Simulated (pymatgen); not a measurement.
# LiVNiO₄ seen with X-rays and with neutrons

LiVNiO₄ (space group Cmcm, No. 63), with a = 5.661 Å, b = 8.638 Å and c = 6.265 Å (computed by DFT). Both patterns were computed from this one structure by kinematic theory, for Ag Kα radiation (0.5609 Å) and neutrons of 1.225 Å (nuclear scattering alone). The axis Q = 4π sin θ/λ doesn’t depend on the wavelength, so lines of the same planes stand at the same place.

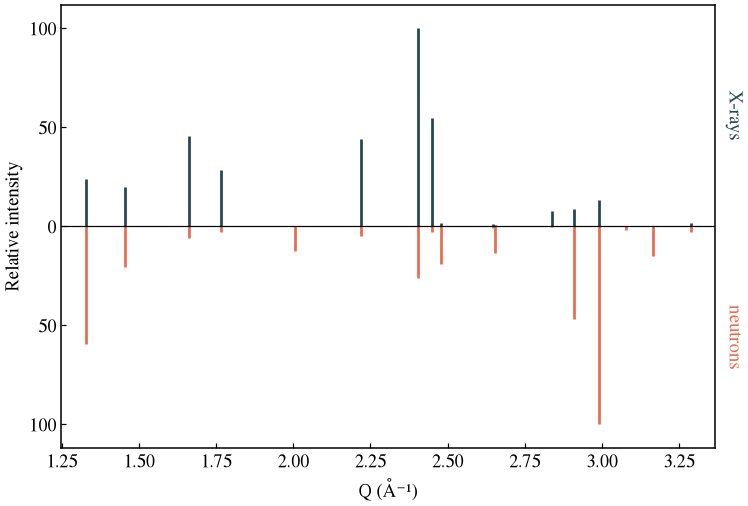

In the range that both cover, (112) (d = 2.612 Å) is the strongest line with X-rays and (202) (d = 2.100 Å) with neutrons. (202) goes from 13 % with X-rays to 100 % with neutrons. (112) goes from 100 % with X-rays to 26 % with neutrons. X-rays scatter from electrons, so Ni with 28 of them outweighs Li with 3, and the atoms' scattering falls off towards high Q. Neutrons scatter from nuclei, without such a fall-off, and with scattering lengths that have nothing to do with the number of electrons: 10.3 fm for Ni, −0.4 fm for V, 5.8 fm for O and −1.9 fm for Li. The negative sign of V and Li means a phase opposite to that of the other nuclei. The X-ray pattern was computed with B factors of 0.3 to 0.4 Å², the neutron pattern with the atoms at rest. Both patterns are scaled to their strongest line in the range shown; lines under about 0.5 % are missing. The run says nothing on whether this crystal structure is the stable one.

What the underlying runs cost (pymatgen, LiVNiO4), all on 1 thread of Arm Neoverse V2, shared host:

| run | wall time |
| --- | --- |
| X-ray powder pattern | 1.5 s |
| neutron powder pattern | 1.5 s |
